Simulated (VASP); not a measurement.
# In: density of states, r²SCAN and r²SCAN with spin–orbit coupling

In in the tetragonal space group I4/mmm, a = 3.251 Å and c = 4.947 Å. The same cell was run in VASP with r²SCAN and r²SCAN with spin–orbit coupling. Each set counts from its own Fermi level. Curves are smoothed (Gaussian, σ = 0.1 eV). Projections count the spheres around the atoms, so they don't add up to the total.

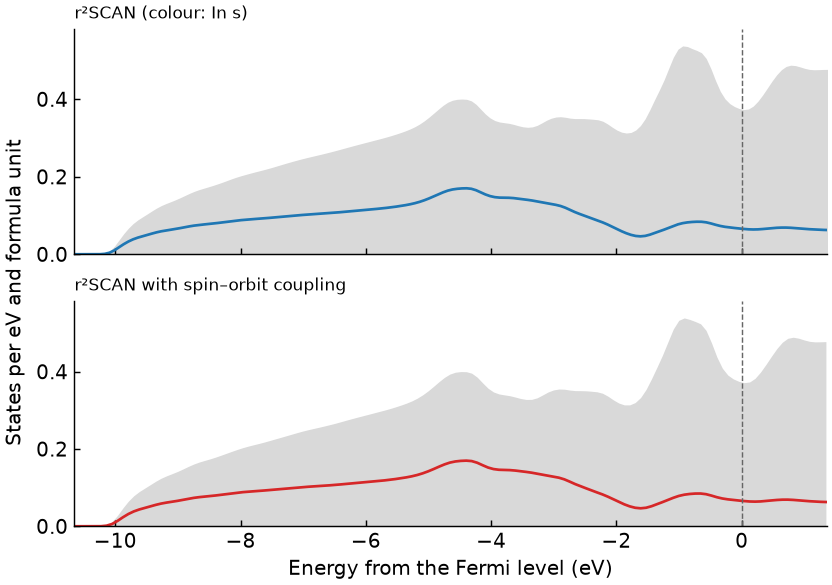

Means are taken over the group of filled bands that holds most of a shell.

| level | states at the Fermi level (per eV and formula unit) | mean energy of filled In s (eV) |
| --- | --- | --- |
| r²SCAN | 0.37 | −4.86 |
| r²SCAN with spin–orbit coupling | 0.37 | −4.85 |

The mean energies in the table differ by less than 0.1 eV. A mean energy doesn't show how spin–orbit coupling splits a shell; the curves do.

Unless a measurement is named, the values are calculated.

Wall times of the underlying runs (VASP, SCF and DOS, In, 1 atom, k-mesh 14×14×14, cutoff 400 eV), all on 2 MPI ranks of Intel Xeon Platinum 8559C (Emerald Rapids), shared host:

| level | wall time |
| --- | --- |
| r2SCAN | 2.4 min |
| r2SCAN, spin-orbit | 11 min |
